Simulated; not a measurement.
## Run report: Zn12H6C5S12, geometry relaxation (part 1 of 3)

- system: Zn12H6C5S12 (slab, 35 atoms in the cell)
- method: DFT PBE, scalar-relativistic, plane waves, PAW, no spin polarisation

The structure derives from an entry of the Crystallography Open Database. The input holds or restrains some coordinates. Forces given for the steps count only the free coordinates. It belongs to a series of runs on one base structure; here: 1 cyclopentadiene a cell, upright, over a bridge Zn-S site.

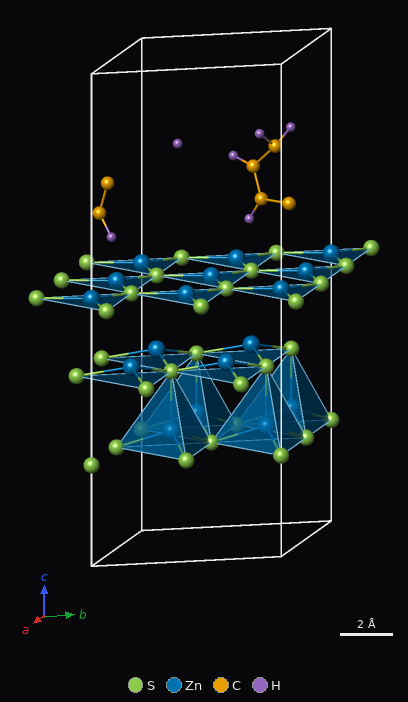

**Figure 1.** The structure as given in the input (polyhedral view of the cell of the calculation, with the vacuum cut short, seen slightly off an axis; polyhedra are completed across the faces of the cell). An atom can appear more than once, as a periodic image.

**The input**
```yaml
crystal:
  lattice:
    - [7.6977453978, 0.0, 0.0]
    - [-3.8488726989, 6.6664430664, 0.0]
    - [0.0, 0.0, 28.768530648]
  atoms:
    - { symbol: S, position: [0.5, 0.0, 0.2780816337] }
    - { symbol: S, position: [0.5, 0.5, 0.2780816337] }
    - { symbol: S, position: [0.0, 0.0, 0.2780816337] }
    - { symbol: S, position: [0.0, 0.5, 0.2780816337] }
    - { symbol: Zn, position: [0.1666666667, 0.8333333333, 0.3053909133] }
    - { symbol: Zn, position: [0.1666666667, 0.3333333333, 0.3053909133] }
    - { symbol: Zn, position: [0.6666666667, 0.8333333333, 0.3053909133] }
    - { symbol: Zn, position: [0.6666666667, 0.3333333333, 0.3053909133] }
    - { symbol: S, position: [0.6666666667, 0.8333333333, 0.3873187524] }
    - { symbol: S, position: [0.6666666667, 0.3333333333, 0.3873187524] }
    - { symbol: S, position: [0.1666666667, 0.8333333333, 0.3873187524] }
    - { symbol: S, position: [0.1666666667, 0.3333333333, 0.3873187524] }
    - { symbol: Zn, position: [0.3333333333, 0.6666666667, 0.403859975] }
    - { symbol: Zn, position: [0.3333333333, 0.1666666667, 0.403859975] }
    - { symbol: Zn, position: [0.8333333333, 0.6666666667, 0.403859975] }
    - { symbol: Zn, position: [0.8333333333, 0.1666666667, 0.403859975] }
    - { symbol: S, position: [0.8333333333, 0.6666666667, 0.5059406431] }
    - { symbol: S, position: [0.8333333333, 0.1666666667, 0.5059406431] }
    - { symbol: S, position: [0.3333333333, 0.6666666667, 0.5059406431] }
    - { symbol: S, position: [0.3333333333, 0.1666666667, 0.5059406431] }
    - { symbol: Zn, position: [0.5, 0.5, 0.5091523767] }
    - { symbol: Zn, position: [0.5, 0.0, 0.5091523767] }
    - { symbol: Zn, position: [0.0, 0.5, 0.5091523767] }
    - { symbol: Zn, position: [0.0, 0.0, 0.5091523767] }
    - { symbol: C, position: [0.745543082, 0.9013998923, 0.695946762] }
    - { symbol: C, position: [0.6004092901, 0.7470902157, 0.6630218966] }
    - { symbol: C, position: [0.6543358326, 0.8044238039, 0.6195368812] }
    - { symbol: C, position: [0.8367549995, 0.9983659691, 0.6195368812] }
    - { symbol: C, position: [0.890681542, 1.0556995573, 0.6630218966] }
    - { symbol: H, position: [0.8206633091, 0.8389318879, 0.7176336534] }
    - { symbol: H, position: [0.6704417786, 0.9638690556, 0.7176336534] }
    - { symbol: H, position: [0.4692271577, 0.6076086835, 0.6730015513] }
    - { symbol: H, position: [0.5744241654, 0.7194564396, 0.5891008464] }
    - { symbol: H, position: [0.9166666667, 1.0833333333, 0.5891008464] }
    - { symbol: H, position: [1.0218636744, 1.1951810895, 0.6730015513] }
basis:
  ecutwfc: 420
kpoints:
  mp_grid: { grid: [3, 3, 1] }
hamiltonian:
  xc: pbe
scf:
  occupations: { method: gaussian, width: 0.05 }
output:
  forces: true
  eigenvalues: true
  write_density: true
  write_potential: true
  elf: true
  volumetric_format: npy
relax:
  adjacent_minimum: "off"
  f_tol: 0.04
  max_steps: 100
  constraints: [{ sites: [0, 1, 2, 3, 4, 5, 6, 7, 8, 9, 10, 11] }]
efield:
  axis: 3
  dipole_correction: true
  ramp_width: 0.04
```

Run on 4 threads of Intel Xeon (Granite Rapids), 32 GiB of memory available, shared host.

Run as:
```bash
dft run input.yaml --threads 4 --pin off --max-ram 10240MiB --backend cpu --events-out ev --progress --plain --runs-dir out
```

**Log**
```
Engine: dft, x86_64-unknown-linux-gnu
Pseudopotentials: kind: paw
Pseudopotential: S, paw, valence charge 6, recommended cutoff 420 eV (normal), S.paw
Pseudopotential: Zn, paw, valence charge 12, recommended cutoff 420 eV (normal), Zn.paw
Pseudopotential: C, paw, valence charge 4, recommended cutoff 420 eV (normal), C.paw
Pseudopotential: H, paw, valence charge 1, recommended cutoff 420 eV (normal), H.paw
Functional definition: PBE
  parameter kappa = 0.804
  parameter beta = 0.06672455060314922
  exchange = pbe_x(kappa = kappa, mu = beta*pi^2/3)
  correlation = pbe_c(beta = beta)
Crystal: 35 atoms, lattice volume = 1476.303 Å³
Basis set: ecut = 420 eV, 28747 PW (Γ), exchange–correlation on 108×108×400 points (8 copies of the dense FFT grid, shifted against one another)
Bands: 156, of which v1, the nominal top of the filled ones, is band 121 counted from 1 (120 counted from 0)
Symmetry: 1 space group operations
Space group: P1 (ITA 1), of the structure as read, at distance tolerance 1.1e-4 Å
k-points: 5 of 9 (time reversal used)
Non-local potential: S, projectors of the file, l = 0: 2, l = 1: 2, l = 2: 2
Non-local potential: Zn, projectors of the file, l = 0: 2, l = 1: 2, l = 2: 3, l = 3: 1
Non-local potential: C, projectors of the file, l = 0: 2, l = 1: 2, l = 2: 1
Non-local potential: H, projectors of the file, l = 0: 2, l = 1: 1
PAW form: soft (Blöchl's): semilocal exchange-correlation on the pseudo side does not see the compensation charge
PAW one-centre angular grid: S, 110 points (default); XC on 64 Gauss nodes
PAW one-centre angular grid: Zn, 590 points (default); XC on 64 Gauss nodes
PAW one-centre angular grid: C, 110 points (default); XC on 64 Gauss nodes
PAW one-centre angular grid: H, 110 points (default); XC on 64 Gauss nodes
Initial density: superposition of atomic densities (neutral atoms: chi_scale 0, normalization atom), corrected by the library's trained network
Initial wavefunctions: pseudopotential atomic-orbital guess
Functional: x = pbe(κ = 0.804, μ = 0.2195149727645171), c = pbe(β = 0.06672455060314922)
SCF iter   1: F=—  HF=-52015.595854 eV  |F-HF|=—  |Δ(HF+E_count)|=         —  Δρ=2.14e-3  dr2=4.76e-1  ethr=1.77e-3  p=0.997 e·Å  D=1.22e-1 V/Å  ΔV_dip=-3.51 eV  dr2_dipole=2.51e-1  V_vac-E_F(+/−)=3.12/6.63 eV  ⟨swp⟩=11.6  Hψ=4270  notcnv=0  defer=42
efield: sawtooth ramp at fractional position 0.9779 (placed from the atoms, in the widest stretch of the axis that holds none; the zero of the levels goes with the place), width 0.0400; the density the first Hamiltonian is built on has a dipole p = 0.997 e·Å; the dipole correction subtracts the counter field D = 1.22e-1 V/Å, which shifts the + side's vacuum level by -3.51 eV against the − side's; the planar-averaged density in the ramp window peaks in size at 1.5e-5 e/Å³
preconditioner: auto → LDOS  [metal: Δε(μ)=0.000 eV  Ē_g=10.506 eV  σ=0.050 eV  W_gap=0.00  n_scr=228 (ndim 8)  ℏωp=15.0 eV  f_vac=0.584  D(μ)=5.02/eV (n_scr^D=6)  β→1.0]
SCF iter   2: F=—  HF=-52015.619829 eV  |F-HF|=—  |Δ(HF+E_count)|=   2.40e-2  Δρ=2.93e-3  dr2=9.25e-1  ethr=1.97e-4  p=1.645 e·Å  D=2.02e-1 V/Å  ΔV_dip=-5.80 eV  dr2_dipole=4.01e-1  V_vac-E_F(+/−)=1.22/7.02 eV  ⟨swp⟩=3.0  Hψ=1872  notcnv=0  defer=139
SCF iter   3: F=—  HF=-52015.494416 eV  |F-HF|=—  |Δ(HF+E_count)|=   1.25e-1  Δρ=7.73e-4  dr2=6.58e-2  ethr=1.97e-4  p=1.377 e·Å  D=1.69e-1 V/Å  ΔV_dip=-4.86 eV  dr2_dipole=2.24e-2  V_vac-E_F(+/−)=1.86/6.72 eV  ⟨swp⟩=3.0  Hψ=1531  notcnv=0  defer=127
SCF iter   4: F=—  HF=-52015.490995 eV  |F-HF|=—  |Δ(HF+E_count)|=   3.42e-3  Δρ=6.03e-4  dr2=3.45e-2  ethr=2.72e-5  p=1.394 e·Å  D=1.71e-1 V/Å  ΔV_dip=-4.91 eV  dr2_dipole=1.14e-2  V_vac-E_F(+/−)=1.79/6.71 eV  ⟨swp⟩=2.0  Hψ=1236  notcnv=0  defer=127
SCF iter   5: F=—  HF=-52015.486309 eV  |F-HF|=—  |Δ(HF+E_count)|=   4.69e-3  Δρ=1.82e-4  dr2=4.18e-3  ethr=1.43e-5  p=1.426 e·Å  D=1.75e-1 V/Å  ΔV_dip=-5.03 eV  dr2_dipole=1.48e-3  V_vac-E_F(+/−)=1.69/6.71 eV  ⟨swp⟩=2.0  Hψ=1298  notcnv=0  defer=127
SCF iter   6: F=—  HF=-52015.486158 eV  |F-HF|=—  |Δ(HF+E_count)|=   1.52e-4  Δρ=8.88e-5  dr2=6.18e-4  ethr=1.73e-6  p=1.420 e·Å  D=1.74e-1 V/Å  ΔV_dip=-5.01 eV  dr2_dipole=2.02e-4  V_vac-E_F(+/−)=1.70/6.71 eV  ⟨swp⟩=1.6  Hψ=790  notcnv=0  defer=127
SCF iter   7: F=-52015.486118 eV  HF=-52015.486131 eV  |F-HF|=1.38e-5  |Δ(HF+E_count)|=   2.65e-5  Δρ=3.33e-5  dr2=2.93e-5  ethr=1.65e-8  p=1.422 e·Å  D=1.74e-1 V/Å  ΔV_dip=-5.01 eV  dr2_dipole=1.73e-6  V_vac-E_F(+/−)=1.70/6.71 eV  ⟨swp⟩=24.4  Hψ=9691  notcnv=0
SCF 1 converged in 7 iterations: F = -52015.486118 eV  dr2 = 2.93e-5
  greatest PAW one-centre occupation: 0.985 electrons in one spin orbital (limit 2), on the Zn atom at site 22 (counted from 0), in its partial waves of l = 2
relax step   1: F+E_penalty+E_count = -52015.48611751 eV  Δ(F+E_penalty+E_count) = +0.000e0 eV  max|allowed force component| = 1.304e0 eV/Å  Δτ_max = 0.0000 Å  (7 SCF iters, dr2 threshold 4.00e-5 eV, accepted)
Initial density: handed on by an earlier stage of this run
Initial wavefunctions: those handed on with the density
iter 1 solved again at ethr=4.27e-4 eV; its pass at ethr=3.10e-3 eV (dr2=1.03e0 eV) is discarded
SCF iter   1: F=—  HF=-52015.844635 eV  |F-HF|=—  |Δ(HF+E_count)|=         —  Δρ=1.11e-2  dr2=1.04e0  ethr=4.27e-4  p=1.422 e·Å  D=1.74e-1 V/Å  ΔV_dip=-5.01 eV  dr2_dipole=3.43e-3  V_vac-E_F(+/−)=1.69/6.70 eV  ⟨swp⟩=1.2  Hψ=3386  notcnv=0  defer=128
efield: sawtooth ramp at fractional position 0.9779 (handed on by an earlier solve), width 0.0400; the density the first Hamiltonian is built on has a dipole p = 1.422 e·Å; the dipole correction subtracts the counter field D = 1.74e-1 V/Å, which shifts the + side's vacuum level by -5.01 eV against the − side's; the planar-averaged density in the ramp window peaks in size at 2.8e-6 e/Å³
preconditioner: auto → LDOS  [insulator: Δε(μ)=0.319 eV  Ē_g=10.243 eV  σ=0.050 eV  W_gap=0.53  n_scr=228 (ndim 8)  ℏωp=15.0 eV  f_vac=0.586  D(μ)=5.89/eV (n_scr^D=6)  ε∞_Penn≈3.2  β→1.0]
SCF iter   2: F=—  HF=-52015.749424 eV  |F-HF|=—  |Δ(HF+E_count)|=   9.52e-2  Δρ=3.40e-3  dr2=3.94e-1  ethr=4.27e-4  p=1.385 e·Å  D=1.70e-1 V/Å  ΔV_dip=-4.88 eV  dr2_dipole=1.32e-2  V_vac-E_F(+/−)=1.86/6.74 eV  ⟨swp⟩=3.0  Hψ=1643  notcnv=0  defer=128
SCF iter   3: F=—  HF=-52015.674165 eV  |F-HF|=—  |Δ(HF+E_count)|=   7.53e-2  Δρ=1.12e-3  dr2=3.31e-2  ethr=1.63e-4  p=1.441 e·Å  D=1.77e-1 V/Å  ΔV_dip=-5.08 eV  dr2_dipole=3.87e-3  V_vac-E_F(+/−)=1.65/6.74 eV  ⟨swp⟩=3.0  Hψ=1810  notcnv=0  defer=130
SCF iter   4: F=—  HF=-52015.667284 eV  |F-HF|=—  |Δ(HF+E_count)|=   6.88e-3  Δρ=3.13e-4  dr2=2.26e-3  ethr=1.37e-5  p=1.432 e·Å  D=1.76e-1 V/Å  ΔV_dip=-5.05 eV  dr2_dipole=5.89e-5  V_vac-E_F(+/−)=1.68/6.73 eV  ⟨swp⟩=2.0  Hψ=1277  notcnv=0  defer=130
SCF iter   5: F=—  HF=-52015.667027 eV  |F-HF|=—  |Δ(HF+E_count)|=   2.57e-4  Δρ=1.94e-4  dr2=1.12e-3  ethr=9.34e-7  p=1.431 e·Å  D=1.75e-1 V/Å  ΔV_dip=-5.05 eV  dr2_dipole=2.83e-4  V_vac-E_F(+/−)=1.68/6.72 eV  ⟨swp⟩=2.0  Hψ=1256  notcnv=0  defer=130
SCF iter   6: F=—  HF=-52015.666852 eV  |F-HF|=—  |Δ(HF+E_count)|=   1.75e-4  Δρ=4.25e-5  dr2=2.42e-4  ethr=4.64e-7  p=1.431 e·Å  D=1.75e-1 V/Å  ΔV_dip=-5.04 eV  dr2_dipole=1.14e-4  V_vac-E_F(+/−)=1.68/6.72 eV  ⟨swp⟩=2.0  Hψ=1133  notcnv=0  defer=130
SCF iter   7: F=-52015.666770 eV  HF=-52015.666847 eV  |F-HF|=7.69e-5  |Δ(HF+E_count)|=   5.52e-6  Δρ=3.95e-5  dr2=6.68e-5  ethr=4.13e-8  p=1.428 e·Å  D=1.75e-1 V/Å  ΔV_dip=-5.04 eV  dr2_dipole=1.36e-5  V_vac-E_F(+/−)=1.69/6.72 eV  ⟨swp⟩=21.0  Hψ=8885  notcnv=0
SCF 2 converged in 7 iterations: F = -52015.666770 eV  dr2 = 6.68e-5
  greatest PAW one-centre occupation: 0.985 electrons in one spin orbital (limit 2), on the Zn atom at site 20 (counted from 0), in its partial waves of l = 2
relax step   2: F+E_penalty+E_count = -52015.66677004 eV  Δ(F+E_penalty+E_count) = -1.807e-1 eV  max|allowed force component| = 3.922e-1 eV/Å  Δτ_max = 0.1941 Å  (7 SCF iters, dr2 threshold 1.00e-4 eV, accepted)
[... from here on the SCF iterations and repeated set-up lines of each step are left out, up to the last step ...]
SCF 3 converged in 9 iterations: F = -52015.718713 eV  dr2 = 1.35e-6
relax step   3: F+E_penalty+E_count = -52015.71871303 eV  Δ(F+E_penalty+E_count) = -5.194e-2 eV  max|allowed force component| = 8.077e-2 eV/Å  Δτ_max = 0.1960 Å  (9 SCF iters, dr2 threshold 9.62e-6 eV, accepted)
SCF 4 converged in 11 iterations: F = -52015.747390 eV  dr2 = 8.46e-8
relax step   4: F+E_penalty+E_count = -52015.74739042 eV  Δ(F+E_penalty+E_count) = -2.868e-2 eV  max|allowed force component| = 1.302e-1 eV/Å  Δτ_max = 0.1926 Å  (11 SCF iters, accepted)
SCF 5 converged in 12 iterations: F = -52015.765177 eV  dr2 = 1.96e-8
relax step   5: F+E_penalty+E_count = -52015.76517663 eV  Δ(F+E_penalty+E_count) = -1.779e-2 eV  max|allowed force component| = 1.083e-1 eV/Å  Δτ_max = 0.1951 Å  (12 SCF iters, accepted)
SCF 6 converged in 9 iterations: F = -52015.775451 eV  dr2 = 2.08e-6
relax step   6: F+E_penalty+E_count = -52015.77545111 eV  Δ(F+E_penalty+E_count) = -1.027e-2 eV  max|allowed force component| = 8.713e-2 eV/Å  Δτ_max = 0.1951 Å  (9 SCF iters, dr2 threshold 8.12e-6 eV, accepted)
SCF 7 converged in 9 iterations: F = -52015.783624 eV  dr2 = 2.27e-6
relax step   7: F+E_penalty+E_count = -52015.78362361 eV  Δ(F+E_penalty+E_count) = -8.173e-3 eV  max|allowed force component| = 7.633e-2 eV/Å  Δτ_max = 0.1942 Å  (9 SCF iters, dr2 threshold 4.91e-6 eV, accepted)
SCF 8 converged in 9 iterations: F = -52015.810302 eV  dr2 = 3.37e-6
relax step   8: F+E_penalty+E_count = -52015.81030219 eV  Δ(F+E_penalty+E_count) = -2.668e-2 eV  max|allowed force component| = 1.009e-1 eV/Å  Δτ_max = 0.1947 Å  (9 SCF iters, dr2 threshold 3.77e-6 eV, accepted)
SCF 9 converged in 8 iterations: F = -52015.878321 eV  dr2 = 5.28e-6
relax step   9: F+E_penalty+E_count = -52015.87832096 eV  Δ(F+E_penalty+E_count) = -6.802e-2 eV  max|allowed force component| = 1.439e-1 eV/Å  Δτ_max = 0.1924 Å  (8 SCF iters, dr2 threshold 7.82e-6 eV, accepted)
SCF 10 converged in 7 iterations: F = -52015.965371 eV  dr2 = 5.26e-6
relax step  10: F+E_penalty+E_count = -52015.96537108 eV  Δ(F+E_penalty+E_count) = -8.705e-2 eV  max|allowed force component| = 1.165e-1 eV/Å  Δτ_max = 0.1937 Å  (7 SCF iters, dr2 threshold 2.07e-5 eV, accepted)
SCF 11 converged in 7 iterations: F = -52016.004788 eV  dr2 = 4.31e-6
relax step  11: F+E_penalty+E_count = -52016.00478752 eV  Δ(F+E_penalty+E_count) = -3.942e-2 eV  max|allowed force component| = 2.529e-1 eV/Å  Δτ_max = 0.1911 Å  (7 SCF iters, dr2 threshold 8.88e-6 eV, accepted)
SCF 12 converged in 7 iterations: F = -52016.020335 eV  dr2 = 1.55e-5
relax step  12: F+E_penalty+E_count = -52016.02033548 eV  Δ(F+E_penalty+E_count) = -1.555e-2 eV  max|allowed force component| = 1.527e-1 eV/Å  Δτ_max = 0.1933 Å  (7 SCF iters, dr2 threshold 4.19e-5 eV, accepted)
SCF 13 converged in 9 iterations: F = -52016.033658 eV  dr2 = 2.21e-6
relax step  13: F+E_penalty+E_count = -52016.03365806 eV  Δ(F+E_penalty+E_count) = -1.332e-2 eV  max|allowed force component| = 8.397e-2 eV/Å  Δτ_max = 0.1545 Å  (9 SCF iters, dr2 threshold 8.51e-6 eV, accepted)
SCF 14 converged in 8 iterations: F = -52016.039973 eV  dr2 = 4.35e-7
relax step  14: F+E_penalty+E_count = -52016.03997313 eV  Δ(F+E_penalty+E_count) = -6.315e-3 eV  max|allowed force component| = 5.139e-2 eV/Å  Δτ_max = 0.0655 Å  (8 SCF iters, dr2 threshold 2.13e-6 eV, accepted)
SCF 15 converged in 10 iterations: F = -52016.042514 eV  dr2 = 3.49e-8
relax step  15: F+E_penalty+E_count = -52016.04251397 eV  Δ(F+E_penalty+E_count) = -2.541e-3 eV  max|allowed force component| = 2.708e-2 eV/Å  Δτ_max = 0.0399 Å  (10 SCF iters, accepted)
SCF 16 converged in 11 iterations: F = -52016.050081 eV  dr2 = 5.23e-8
relax step  16: F+E_penalty+E_count = -52016.05008140 eV  Δ(F+E_penalty+E_count) = -7.567e-3 eV  max|allowed force component| = 5.319e-2 eV/Å  Δτ_max = 0.1316 Å  (11 SCF iters, accepted)
SCF 17 converged in 13 iterations: F = -52016.078279 eV  dr2 = 1.43e-9
relax step  17: F+E_penalty+E_count = -52016.07827885 eV  Δ(F+E_penalty+E_count) = -2.820e-2 eV  max|allowed force component| = 1.292e-1 eV/Å  Δτ_max = 0.1908 Å  (13 SCF iters, accepted)
SCF 18 converged in 8 iterations: F = -52016.138517 eV  dr2 = 7.67e-6
relax step  18: F+E_penalty+E_count = -52016.13851694 eV  Δ(F+E_penalty+E_count) = -6.024e-2 eV  max|allowed force component| = 1.450e-1 eV/Å  Δτ_max = 0.1917 Å  (8 SCF iters, dr2 threshold 1.67e-5 eV, accepted)
SCF 19 converged in 7 iterations: F = -52016.177544 eV  dr2 = 1.46e-5
relax step  19: F+E_penalty+E_count = -52016.17754421 eV  Δ(F+E_penalty+E_count) = -3.903e-2 eV  max|allowed force component| = 1.227e-1 eV/Å  Δτ_max = 0.1401 Å  (7 SCF iters, dr2 threshold 2.10e-5 eV, accepted)
SCF 20 converged in 8 iterations: F = -52016.211496 eV  dr2 = 3.86e-6
relax step  20: F+E_penalty+E_count = -52016.21149582 eV  Δ(F+E_penalty+E_count) = -3.395e-2 eV  max|allowed force component| = 9.698e-2 eV/Å  Δτ_max = 0.1927 Å  (8 SCF iters, dr2 threshold 1.08e-5 eV, accepted)
SCF 21 converged in 7 iterations: F = -52016.218304 eV  dr2 = 9.09e-7
relax step  21: F+E_penalty+E_count = -52016.21830372 eV  Δ(F+E_penalty+E_count) = -6.808e-3 eV  max|allowed force component| = 9.897e-2 eV/Å  Δτ_max = 0.1122 Å  (7 SCF iters, dr2 threshold 5.87e-6 eV, accepted)
SCF 22 converged in 8 iterations: F = -52016.221199 eV  dr2 = 2.60e-8
relax step  22: F+E_penalty+E_count = -52016.22119918 eV  Δ(F+E_penalty+E_count) = -2.895e-3 eV  max|allowed force component| = 2.713e-2 eV/Å  Δτ_max = 0.0339 Å  (8 SCF iters, dr2 threshold 6.12e-6 eV, accepted)
iter 1 solved again at ethr=1.37e-11 eV; its pass at ethr=3.10e-3 eV (dr2=3.30e-8 eV) is discarded
SCF iter   1: F=—  HF=-52016.221598 eV  |F-HF|=—  |Δ(HF+E_count)|=         —  Δρ=1.64e-6  dr2=3.24e-8  ethr=1.37e-11  p=0.994 e·Å  D=1.22e-1 V/Å  ΔV_dip=-3.50 eV  dr2_dipole=6.98e-12  V_vac-E_F(+/−)=3.12/6.62 eV  ⟨swp⟩=2.0  Hψ=2339  notcnv=0
efield: sawtooth ramp at fractional position 0.9779 (handed on by an earlier solve), width 0.0400; the density the first Hamiltonian is built on has a dipole p = 0.994 e·Å; the dipole correction subtracts the counter field D = 1.22e-1 V/Å, which shifts the + side's vacuum level by -3.50 eV against the − side's; the planar-averaged density in the ramp window peaks in size at 1.7e-6 e/Å³
preconditioner: auto → LDOS  [insulator: Δε(μ)=0.129 eV  Ē_g=10.448 eV  σ=0.050 eV  W_gap=0.93  n_scr=228 (ndim 8)  ℏωp=15.0 eV  f_vac=0.577  D(μ)=1.18/eV (n_scr^D=2)  ε∞_Penn≈3.1  β→1.0]
SCF iter   2: F=—  HF=-52016.221199 eV  |F-HF|=—  |Δ(HF+E_count)|=   3.99e-4  Δρ=2.17e-6  dr2=9.26e-8  ethr=1.34e-11  p=0.994 e·Å  D=1.22e-1 V/Å  ΔV_dip=-3.50 eV  dr2_dipole=1.02e-10  V_vac-E_F(+/−)=3.12/6.62 eV  ⟨swp⟩=13.4  Hψ=6626  notcnv=0
SCF iter   3: F=-52016.221199 eV  HF=-52016.221199 eV  |F-HF|=1.09e-8  |Δ(HF+E_count)|=   2.01e-8  Δρ=7.69e-7  dr2=1.05e-8  ethr=1.34e-11  p=0.994 e·Å  D=1.22e-1 V/Å  ΔV_dip=-3.50 eV  dr2_dipole=1.65e-11  V_vac-E_F(+/−)=3.12/6.62 eV  ⟨swp⟩=8.2  Hψ=5635  notcnv=0
SCF 23 converged in 3 iterations: F = -52016.221199 eV  dr2 = 1.05e-8
relax step  23: F+E_penalty+E_count = -52016.22119918 eV  Δ(F+E_penalty+E_count) = -5.013e-9 eV  max|allowed force component| = 2.711e-2 eV/Å  Δτ_max = 0.0000 Å  (3 SCF iters, accepted)
```

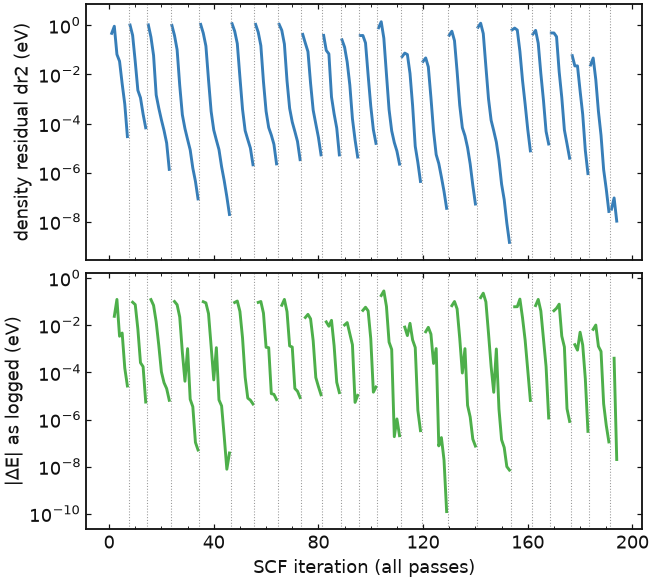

**Figure 2.** Convergence of the self-consistent field: density residual dr2 and size of the energy change against the SCF iteration. The dotted lines part the SCF passes of the relaxation: geometry steps, rejected trials and re-solves on a re-selected basis. The 23 passes take 3 to 13 iterations each, 194 in all.

The PBE relaxation behind this (35 atoms in its input) took 15 min of wall time on 4 threads of Intel Xeon 6975P-C (Granite Rapids). The machine was shared with other jobs. The program was a development build.
